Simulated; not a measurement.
System: Zn₂SbO₃, space group R-3m (No. 166), 6 atoms in the cell.

```xyz
6
Lattice="2.9711 1.7153 2.6595 -2.9711 1.7153 2.6595 0.0000 -3.4307 2.6595" Properties=species:S:1:pos:R:3 pbc="T T T"
Zn    0.0000    0.0000    5.1378
Zn    0.0000    0.0000    2.8406
Sb    0.0000    0.0000    0.0000
O    -1.4855    0.8577    1.3297
O     1.4855    0.8577    1.3297
O     0.0000   -1.7153    1.3297
```

Level of theory: DFT PBE, scalar-relativistic, plane waves, PAW, no spin polarisation, 12×12×12 k mesh, 420 eV cutoff, Gaussian smearing of 0.1 eV.

Predict the main features of the band structure. The path is Γ–T–H2|H0–L–Γ–S0|S2–F–Γ.

A metal: 1 band crosses the Fermi level along this path. Bands cross the Fermi level on Γ–T, H0–L, Γ–S0 and F–Γ, and not on T–H2, L–Γ and S2–F. At Γ the nearest levels lie 2.24 eV below and 5.21 eV above the Fermi level.

The structure is an invented one, so it need not be a known or stable phase. The electron count is odd and the run has no spin polarisation, so a magnetic state may lie lower.

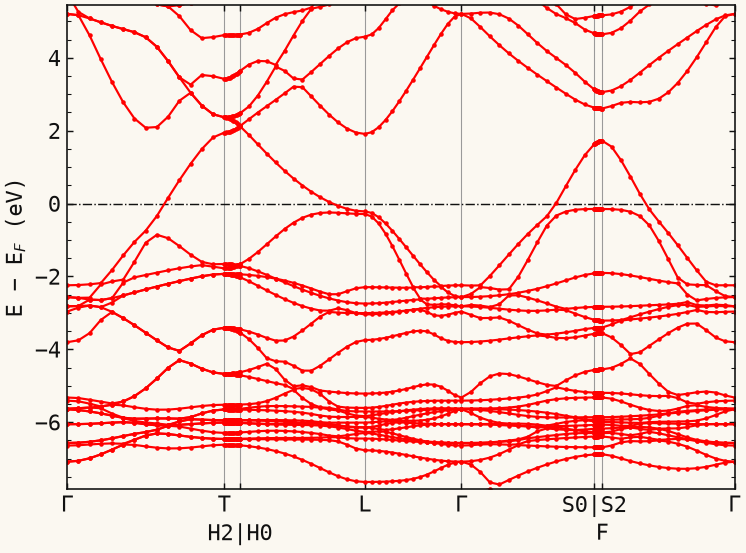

Band structure. Energies are counted from the Fermi level.

The PBE single point behind this (6 atoms in its input) took 5.1 min on one thread of Intel Xeon at 2.5 GHz (Skylake/Cascade Lake), with a peak memory of 0.99 GiB. The command was `dft run input.yaml --threads 1 --pin off --max-ram 2560MiB --backend cpu --events-out ev --progress --plain --runs-dir out`. The host was shared, and the program was a development build.
